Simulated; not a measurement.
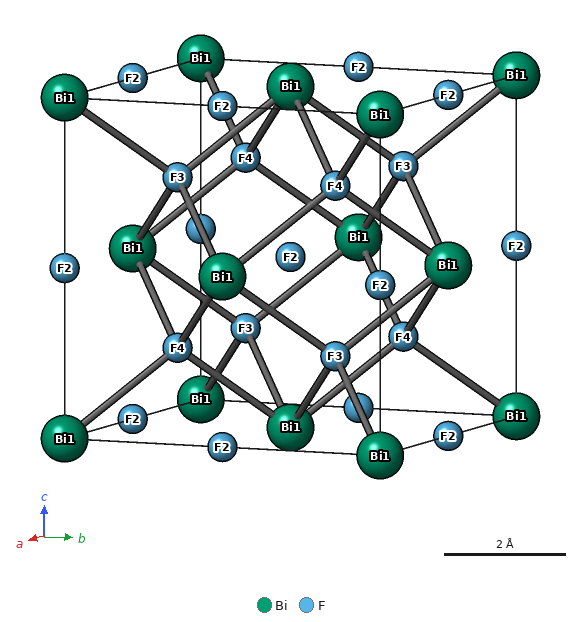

*The structure as given in the input (ball-and-stick view of the cell 4 times as large as that of the calculation, set on its symmetry axes, seen slightly off an axis; atoms are numbered from 1 in the order of the input). An atom can appear more than once, as a periodic image.*

## Single-point calculation, with input and output: BiF3

The run: single-point calculation of BiF3 (Fm-3m, 4 atoms in the cell). Method and program: DFT, HSE06, plane waves, PAW, no spin polarisation (unnamed code).

The structure derives from an entry of the Crystallography Open Database. The geometry comes from this level: r2scan-rvv10. Figures and captions count atoms from 1; the log counts them from 0 in places.

**Log**
```
Warning: output.stress: scf.convergence.dr2_threshold = 1e-7 eV (the SCF's general default) is looser than the 4e-10 eV advised for a printed stress (1e-10 eV for each atom of the cell: 4). What an SCF threshold leaves in a stress goes as its square root, and in the free energy as the threshold itself, and one threshold admits the most on a small cell: of the crystals measured, under no hybrid functional and no lock of the moments, on runs that ended without the residual-converged pass, on stresses that held no estimate of that error, the worst erred by over 100 MPa in a component at 1e-7 eV an atom and by under 5 at 1e-10. Set scf.convergence.dr2_threshold to 4e-10 eV or tighter. The threshold is an SCF's pass mark: one that does not reach it within its budget of iterations ends unconverged, or closes short of it on a stop that the run arms, and scf.convergence.dr2_threshold's page says what that costs each kind of run
Warning: output.stress: scf.exx.energy_threshold = 1e-6 eV is looser than the 4e-8 eV advised for a stress under a hybrid functional (1e-8 eV for each atom of the cell: 4). Every SCF of the exchange loop can meet its threshold on dr2 while the loop round them stops early: no threshold on dr2 bounds what that leaves in the stress. Set scf.exx.energy_threshold to 4e-8 eV or tighter. The threshold is the loop's pass mark: a loop that does not reach it within its budget of cycles ends unconverged, and scf.exx.energy_threshold's page has the law
scf.n_extra_bands = 5 over 18 filled bands (N_el = 36.0): the run solves 23 bands
Engine: dft, x86_64-unknown-linux-gnu
Pseudopotentials: kind: paw
Pseudopotential: Bi, paw, valence charge 15, recommended cutoff 420 eV (normal), Bi.paw
Pseudopotential: F, paw, valence charge 7, recommended cutoff 420 eV (normal), F.paw
Functional definition: HSE06
  parameter a = 0.25
  parameter omega = 0.11/bohr
  exchange = pbe_x - a*pbe_x_sr(omega) + a*exact_x_sr(omega)
  correlation = pbe_c
davidson cushion auto → on  (no smearing: the cushion is to keep the highest requested band from converging to the state above it; pin scf.eigensolver.cushion to override)
Crystal: 4 atoms, lattice volume = 45.956 Å³
Basis set: ecut = 420 eV, 893 PW (Γ), exchange–correlation on 54×54×54 points (8 copies of the dense FFT grid, shifted against one another)
Bands: 23, of which v1, the nominal top of the filled ones, is band 18 counted from 1 (17 counted from 0)
Symmetry: 48 space group operations
Space group: Fm-3m (ITA 225), of the structure as read, at distance tolerance 3.6e-5 Å
k-points: 8 of 64
Non-local potential: Bi, projectors of the file, l = 0: 2, l = 1: 2, l = 2: 2, l = 3: 2
Non-local potential: F, projectors of the file, l = 0: 2, l = 1: 2, l = 2: 1
PAW form: soft (Blöchl's): semilocal exchange-correlation on the pseudo side does not see the compensation charge
PAW frozen core: Bi, regenerated for the run's functional, and the local potential with it (the file was generated under x = pbe(κ = 0.804, μ = 0.2195149727645171), c = pbe(β = 0.06672455060314922))
PAW frozen core: F, regenerated for the run's functional, and the local potential with it (the file was generated under x = pbe(κ = 0.804, μ = 0.2195149727645171), c = pbe(β = 0.06672455060314922))
PAW one-centre angular grid: Bi, 590 points (default); XC on 64 Gauss nodes
PAW one-centre angular grid: F, 110 points (default); XC on 64 Gauss nodes
Initial density: superposition of atomic densities (neutral atoms: chi_scale 0, normalization atom), corrected by the library's trained network
Initial wavefunctions: pseudopotential atomic-orbital guess
Functional: x = pbe(κ = 0.804, μ = 0.2195149727645171), c = pbe(β = 0.06672455060314922), warm-up for x = pbe(κ = 0.804, μ = 0.2195149727645171) + 0.25 (exact − pbe) at short range (hse, ω = 0.20786987370883472 Å⁻¹), c = pbe(β = 0.06672455060314922); HSE06 as pw.x's `hse` composes it (authors' and Libxc's form: `xc: wpbeh`)
SCF iter   1: F=—  HF=-14821.876650 eV  |F-HF|=—  |Δ(HF+E_count)|=         —  Δρ=1.36e-3  dr2=6.04e-4  ethr=1.77e-3  ⟨swp⟩=2.0  Hψ=1263  notcnv=0
preconditioner: auto → none  [insulator: Δε(μ)=4.349 eV  Ē_g=20.782 eV  n_scr=14 (ndim 8)  ℏωp=32.9 eV  f_vac=0.000]
SCF iter   2: F=-14821.877492 eV  HF=-14821.877529 eV  |F-HF|=3.73e-5  |Δ(HF+E_count)|=   8.79e-4  Δρ=1.19e-3  dr2=3.06e-4  ethr=1.68e-6  ⟨swp⟩=4.9  Hψ=663  notcnv=0  defer=4
SCF 1 stopped early in 2 iterations: F = -14821.877492 eV  dr2 = 3.06e-4
  greatest PAW one-centre occupation: 0.991 electrons in one spin orbital (limit 2), on the Bi atom at site 0 (counted from 0), in its partial waves of l = 2
Initial density: handed on by an earlier stage of this run
Initial wavefunctions: those handed on with the density
Functional: x = pbe(κ = 0.804, μ = 0.2195149727645171) + 0.25 (exact − pbe) at short range (hse, ω = 0.20786987370883472 Å⁻¹), c = pbe(β = 0.06672455060314922); HSE06 as pw.x's `hse` composes it (authors' and Libxc's form: `xc: wpbeh`)
Exchange kernel: α = 0.2500, screened, ω = 0.2079 Å⁻¹, Wigner–Seitz truncation, v(0) = 1027.6076 eV·Å³, q-mesh 4×4×4, nearest image of the exchange supercell L = 16.08 Å, pair-density grid 18×18×18, without the augmentation charges, whose exchange is taken in its separable form by FFT convolution over the k-point mesh (sized by the pseudopotential files, 24×24×24 at the most), smooth part of the exact exchange by density-matrix convolution
Frozen-core exchange: fock
SCF iter   1: F=—  HF=-14824.752816 eV  |F-HF|=—  |Δ(HF+E_count)|=         —  Δρ=1.36e-2  dr2=1.05e-1  ethr=8.50e-6  ⟨swp⟩=5.5  Hψ=820  notcnv=0
preconditioner: auto → none  [insulator: Δε(μ)=6.335 eV  Ē_g=23.470 eV  n_scr=14 (ndim 8)  ℏωp=32.9 eV  f_vac=0.000]
SCF iter   2: F=—  HF=-14824.723351 eV  |F-HF|=—  |Δ(HF+E_count)|=   2.95e-2  Δρ=9.66e-3  dr2=1.59e-2  ethr=8.50e-6  ⟨swp⟩=4.5  Hψ=684  notcnv=0
SCF iter   3: F=—  HF=-14824.733724 eV  |F-HF|=—  |Δ(HF+E_count)|=   1.04e-2  Δρ=3.62e-3  dr2=4.44e-3  ethr=8.50e-6  ⟨swp⟩=3.6  Hψ=524  notcnv=0
SCF iter   4: F=—  HF=-14824.732206 eV  |F-HF|=—  |Δ(HF+E_count)|=   1.52e-3  Δρ=1.24e-3  dr2=5.79e-4  ethr=8.50e-6  ⟨swp⟩=3.0  Hψ=434  notcnv=0
SCF iter   5: F=—  HF=-14824.732803 eV  |F-HF|=—  |Δ(HF+E_count)|=   5.97e-4  Δρ=9.17e-4  dr2=2.88e-4  ethr=1.26e-6  ⟨swp⟩=3.1  Hψ=503  notcnv=0
iter 6 solved again at ethr=2.86e-8 eV; its pass at ethr=7.44e-7 eV (dr2=1.03e-5 eV) is discarded
SCF iter   6: F=-14824.732720 eV  HF=-14824.732723 eV  |F-HF|=3.71e-6  |Δ(HF+E_count)|=   7.96e-5  Δρ=1.82e-4  dr2=1.02e-5  ethr=2.86e-8  ⟨swp⟩=2.9  Hψ=904  notcnv=0
SCF 2 stopped early in 6 iterations: F = -14824.732720 eV  dr2 = 1.02e-5
  greatest PAW one-centre occupation: 0.992 electrons in one spin orbital (limit 2), on the Bi atom at site 0 (counted from 0), in its partial waves of l = 2
hybrid outer 1: dexx = +1.648e-2 eV, tail = 6.68e-5 eV
Exchange kernel: α = 0.2500, screened, ω = 0.2079 Å⁻¹, Wigner–Seitz truncation, v(0) = 1027.6076 eV·Å³, q-mesh 4×4×4, nearest image of the exchange supercell L = 16.08 Å, pair-density grid 18×18×18, without the augmentation charges, whose exchange is taken in its separable form by FFT convolution over the k-point mesh (sized by the pseudopotential files, 24×24×24 at the most), smooth part of the exact exchange by density-matrix convolution
Frozen-core exchange: fock
SCF iter   1: F=—  HF=-14824.732608 eV  |F-HF|=—  |Δ(HF+E_count)|=         —  Δρ=8.32e-5  dr2=1.80e-6  ethr=9.28e-7  ⟨swp⟩=2.1  Hψ=409  notcnv=0
preconditioner: auto → none  [insulator: Δε(μ)=6.078 eV  Ē_g=23.408 eV  n_scr=14 (ndim 8)  ℏωp=32.9 eV  f_vac=0.000]
SCF iter   2: F=—  HF=-14824.732608 eV  |F-HF|=—  |Δ(HF+E_count)|=   3.91e-7  Δρ=4.18e-5  dr2=4.11e-7  ethr=4.19e-9  ⟨swp⟩=4.1  Hψ=650  notcnv=0
SCF iter   3: F=—  HF=-14824.732609 eV  |F-HF|=—  |Δ(HF+E_count)|=   8.69e-7  Δρ=3.68e-5  dr2=3.47e-7  ethr=8.60e-10  ⟨swp⟩=4.0  Hψ=600  notcnv=0
SCF iter   4: F=—  HF=-14824.732609 eV  |F-HF|=—  |Δ(HF+E_count)|=   1.06e-7  Δρ=7.75e-6  dr2=2.14e-8  ethr=8.60e-10  ⟨swp⟩=3.0  Hψ=501  notcnv=0
SCF iter   5: F=-14824.732609 eV  HF=-14824.732609 eV  |F-HF|=1.71e-10  |Δ(HF+E_count)|=   4.00e-9  Δρ=9.56e-7  dr2=9.93e-10  ethr=4.14e-11  ⟨swp⟩=3.0  Hψ=441  notcnv=0
SCF 3 converged in 5 iterations: F = -14824.732609 eV  dr2 = 9.93e-10
  Residual-converged pass: ⟨swp⟩=3.0  Hψ=415  notcnv=0  max |occ|·‖R‖ = 2.4e-6 eV (tolerance 2.4e-6 eV)  dr2=9.55e-10  dr2_onsite=1.42e-11  max |Δocc| = 0.0e0
```

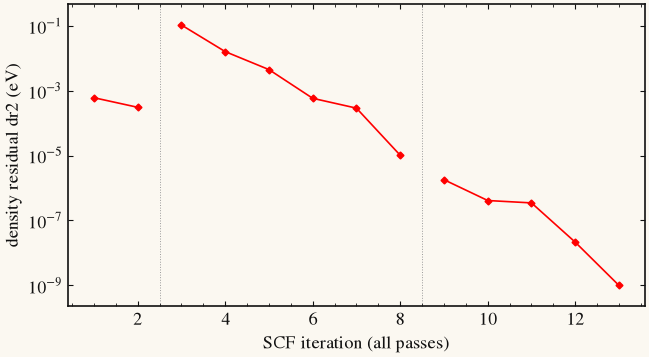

*Convergence of the self-consistent field: density residual dr2 against the SCF iteration. The run starts with a semilocal functional; after that each stretch between dotted lines is one SCF of the hybrid functional between two exact rebuilds of the exchange operator by the outer loop. Early passes are stopped at a loose threshold.*

The passes take 2, 6 and 5 iterations.

```
hybrid outer 2: dexx = +9.527e-7 eV, tail = 1.94e-8 eV, Δε = 3.32e-3 eV (about 7.48e-5 eV left of the loop's levels)
NSCF: frozen V_eff on 9 k-points
hybrid SCF converged: 2 outer / 11 inner (+2 warm-up), last move |dexx| = 9.53e-7 eV, tail = 1.94e-8 eV
Stability not checked: this state was not tested for a lower state beside it, because the functional holds exact exchange (a hybrid, or Hartree-Fock), whose exchange loop this test does not read (fock_operator; see scf.lower_state_search)
Free energy (F): -14824.732609 eV
Frozen-core exchange: fock
Harris-Foulkes:  -14824.732609 eV  (|F-HF|=1.71e-10)
Internal energy: -14824.732609 eV  (E = F + TS)
E sigma→0 (E₀):  -14824.732609 eV
Fermi energy:    7.741696 eV
--- Per-component energies (eV) ---
  E_band       = -146.779055
  E_kinetic    = 925.683575
  E_local      = -2487.798045  (includes V_loc(G=0)·N_el)
  E_nonlocal   = 783.394830
  E_hartree    = 826.054107
  E_xc         = -314.918618
  E_vxc        = -360.802365  (∫ρ·V_xc dr)
  E_exx        = -114.826702  (= α·E_x^exact, valence–valence)
  E_paw        = -11232.181464  (= ΣΔE_a)
  E_vpaw       = -429.717808  (= ΣTr[D̂ρ^β])
  E_aug_tail   = 0.005682  (compensation charges beyond the density's cutoff)
  E_ewald      = -3210.206830
  E_core_change = 0.060858  (= ΣΔE_core)
  E_smearing   = -0.000000  (= −TS)
  E_closure    = -0.000002  (closes the sum)
  Σ components = -14824.732609   (vs F -14824.732609, Δ=1.82e-12)
--- Forces (eV/Å), atoms counted from 1 ---
  atom   1  Bi    -0.00000000    -0.00000000     0.00000000
  atom   2  F      0.00000000    -0.00000000    -0.00000000
  atom   3  F      0.00000000     0.00000000     0.00000000
  atom   4  F      0.00000000     0.00000000     0.00000000
  max |Σ_I F_I| component: 1.39e-17 eV/Å
--- Stress (GPa, compression-positive) ---
        2.132047      -0.000000       0.000000
       -0.000000       2.132047       0.000000
       -0.000000      -0.000000       2.132047
  P = ⅓ Tr σ = 2.1320 GPa (21.320 kbar)
--- Band table (eV; the first three rows and the last of 8) ---
  k-point 0: bands = ["-16.5158", "-15.2842", "-14.9982", "-14.9982", "-14.9982", "-14.9306", "-14.9306", "-13.0899", "0.9081", "3.9570", "3.9570", "3.9570", "4.4622", "4.4622", "4.4622", "6.4571", "6.4571", "6.4571", "15.8356", "15.8356", "15.8356", "23.7439", "23.7439"]
  k-point 1: bands = ["-16.3009", "-15.7589", "-14.9856", "-14.9856", "-14.9306", "-14.9306", "-14.5275", "-13.2017", "-0.3327", "3.4979", "3.7574", "3.7574", "4.2246", "4.2246", "5.7044", "6.9037", "6.9037", "7.4929", "14.8546", "15.6796", "15.6796", "24.9003", "24.9003"]
  k-point 2: bands = ["-16.2454", "-15.7674", "-14.9800", "-14.9800", "-14.9234", "-14.9234", "-14.3451", "-13.3326", "-1.3328", "3.7044", "3.7044", "3.7987", "3.9010", "3.9010", "6.8431", "7.2859", "7.2859", "7.3017", "14.4879", "15.6058", "15.6058", "26.2519", "26.2519"]
  k-point 7: bands = ["-16.0732", "-16.0732", "-15.0249", "-14.9401", "-14.9259", "-14.4911", "-14.4911", "-13.3447", "-1.8434", "2.7603", "3.1866", "3.1866", "5.2111", "5.3456", "6.0212", "7.1275", "7.1275", "7.7417", "15.4814", "15.4814", "16.3840", "24.0116", "25.5116"]
```

**File bands.tsv**
```
# k_distance	band_0	band_1	band_2	band_3	band_4	band_5	band_6	band_7	band_8	band_9	band_10	band_11	band_12	band_13	band_14	band_15	band_16	band_17	band_18	band_19	band_20	band_21	band_22
# fermi_ev = 7.741696
# lock_threshold_ev = 1e-6
# [0, 0, 0] at k_distance = 0.000000
# [0.5, 0, 0.5] at k_distance = 1.105043
# [0.625, 0.25, 0.625] at k_distance = 1.495734
# [0.375, 0.375, 0.75] at k_distance = 2.172432
# [0.5, 0.5, 0.5] at k_distance = 2.849129
# [0.5, 0.25, 0.75] at k_distance = 3.630513
# [0.25, -0.5, -0.25] at k_distance = 5.377738
# [0, 0.289062, 0.289062] at k_distance = 7.207068
# [0.3, 0, 0.3] at k_distance = 8.127793
# levels_relative_to = fermi_ev
# free_energy_ev = -14824.732609
# largest_residual_norms_ev = 3.684e-4 6.570e-4 1.495e-4 1.948e-4 2.231e-4 2.285e-4 2.312e-4 4.725e-4 6.210e-4 1.073e-3 8.969e-4 2.076e-3 1.625e-3 1.625e-3 1.626e-3 1.511e-3 1.519e-3 1.574e-3 1.181e-3 1.413e-3 1.774e-3 2.971e-3 2.986e-3
0.000000	-24.257460	-23.025894	-22.739918	-22.739918	-22.739918	-22.672344	-22.672344	-20.831578	-6.833593	-3.784651	-3.784651	-3.784651	-3.279525	-3.279525	-3.279525	-1.284551	-1.284551	-1.284551	8.093889	8.093889	8.093889	16.002162	16.002162
1.105043	-23.974571	-23.551849	-22.801266	-22.681787	-22.681787	-22.655827	-21.876427	-21.058562	-9.319564	-5.734035	-5.734035	-2.480997	-2.480997	-2.446277	-1.807739	-1.055221	-0.282991	-0.282991	6.703520	9.173703	9.173703	15.707821	15.775703
1.495734	-23.905812	-23.697239	-22.767632	-22.689507	-22.664976	-22.428430	-22.076502	-21.076391	-9.487251	-5.381364	-4.899878	-3.687466	-2.697999	-2.471446	-1.434204	-0.884239	-0.362917	-0.239003	7.251379	8.278358	8.627345	16.202309	17.250192
2.172432	-23.905812	-23.697239	-22.767632	-22.689507	-22.664976	-22.428430	-22.076502	-21.076391	-9.487251	-5.381364	-4.899878	-3.687466	-2.697999	-2.471446	-1.434204	-0.884239	-0.362917	-0.239003	7.251379	8.278358	8.627345	16.202309	17.250192
2.849129	-23.987056	-23.509082	-22.721723	-22.721723	-22.665140	-22.665140	-22.086842	-21.074313	-9.074540	-4.037310	-4.037310	-3.943006	-3.840722	-3.840722	-0.898568	-0.455830	-0.455830	-0.439953	6.746179	7.864061	7.864061	18.510222	18.510222
3.630513	-23.814913	-23.814913	-22.766617	-22.681748	-22.667626	-22.232775	-22.232775	-21.086397	-9.585128	-4.981382	-4.555078	-4.555078	-2.530567	-2.396052	-1.720544	-0.614241	-0.614241	0.000000	7.739681	7.739681	8.642278	16.269921	17.769935
5.377738	-23.814913	-23.814913	-22.766617	-22.681748	-22.667626	-22.232775	-22.232775	-21.086397	-9.585128	-4.981382	-4.555078	-4.555078	-2.530567	-2.396052	-1.720544	-0.614241	-0.614241	0.000000	7.739681	7.739681	8.642278	16.269921	17.769935
7.207068	-23.849131	-23.743803	-22.722945	-22.704162	-22.704162	-22.662090	-22.074919	-20.987283	-8.542015	-5.157366	-5.157366	-2.988222	-2.813296	-2.813296	-2.718294	-0.458412	-0.458412	-0.031702	5.983375	8.772853	8.772853	16.766529	16.934748
8.127793	-23.825234	-23.766205	-22.727841	-22.702227	-22.702227	-22.661543	-22.055328	-20.994157	-8.614402	-5.212205	-5.212205	-2.942866	-2.786106	-2.786106	-2.678392	-0.436224	-0.436224	-0.045010	5.985603	8.808474	8.808474	16.720500	16.950142
```

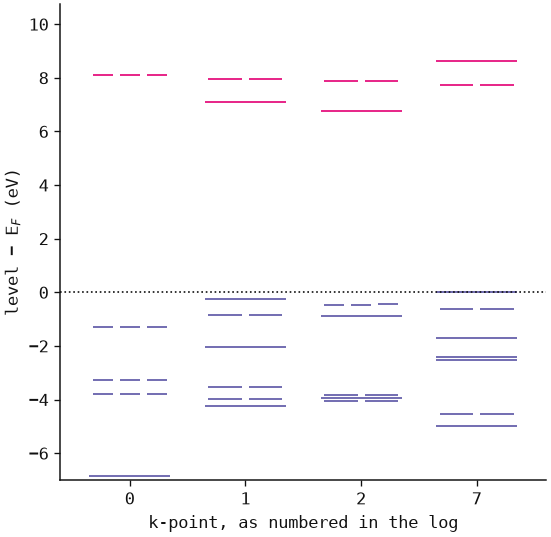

*Kohn–Sham levels near the Fermi level (dotted) at the few k-points that the log prints; levels within 0.02 eV of each other stand side by side.*

Among these points the highest filled and lowest empty levels are 6.75 eV apart; the gap on the full mesh, 6.08 eV, has an edge at a point that isn't printed.

This output came from the following input.

**Input**
```yaml
crystal:
  lattice:
    - [0.0, 2.8429606275, 2.8429606275]
    - [2.8429606275, 0.0, 2.8429606275]
    - [2.8429606275, 2.8429606275, 0.0]
  atoms:
    - { symbol: Bi, position: [0.0, 0.0, 0.0] }
    - { symbol: F, position: [0.5, 0.5, 0.5] }
    - { symbol: F, position: [0.25, 0.25, 0.25] }
    - { symbol: F, position: [0.75, 0.75, 0.75] }
kpoints:
  mp_grid: { grid: [4, 4, 4] }
  band_path:
    path:
      - [0.0, 0.0, 0.0]
      - [0.5, 0.0, 0.5]
      - [0.625, 0.25, 0.625]
      - [0.375, 0.375, 0.75]
      - [0.5, 0.5, 0.5]
      - [0.5, 0.25, 0.75]
      - [0.25, -0.5, -0.25]
      - [0.0, 0.289062, 0.289062]
      - [0.3, 0.0, 0.3]
    npoints: 1
hamiltonian:
  xc: hse06
scf:
  occupations: { method: fixed }
  n_extra_bands: 5
output:
  forces: true
  stress: true
  eigenvalues: true
```

Command:
```bash
dft run input.yaml --threads 4 --pin off --max-ram 3686MiB --backend cpu --events-out ev --progress --plain --runs-dir out
```

**Results in brief**

- outcome: converged
- space group (tolerance 0.01 Å): Fm-3m (225)
- electrons treated: 36
- free energy: −14824.7326 eV
- Fermi energy: 7.742 eV
- gap on the k-point mesh: 6.08 eV
- pressure: 2.13 GPa
- largest force (length of the vector): under 0.001 eV/Å
- hardware: 4 threads of Intel Xeon @ 2.50GHz (Skylake/Cascade Lake), 16 GiB of memory available, shared host
- wall time: 21 s (CPU time 70 s)
- peak memory: 0.74 GiB

**Remarks**

The program warns: the exchange loop's threshold is looser than advised for the stress; the SCF threshold is looser than advised for the printed stress. Spin–orbit coupling is left out, which matters for Bi.
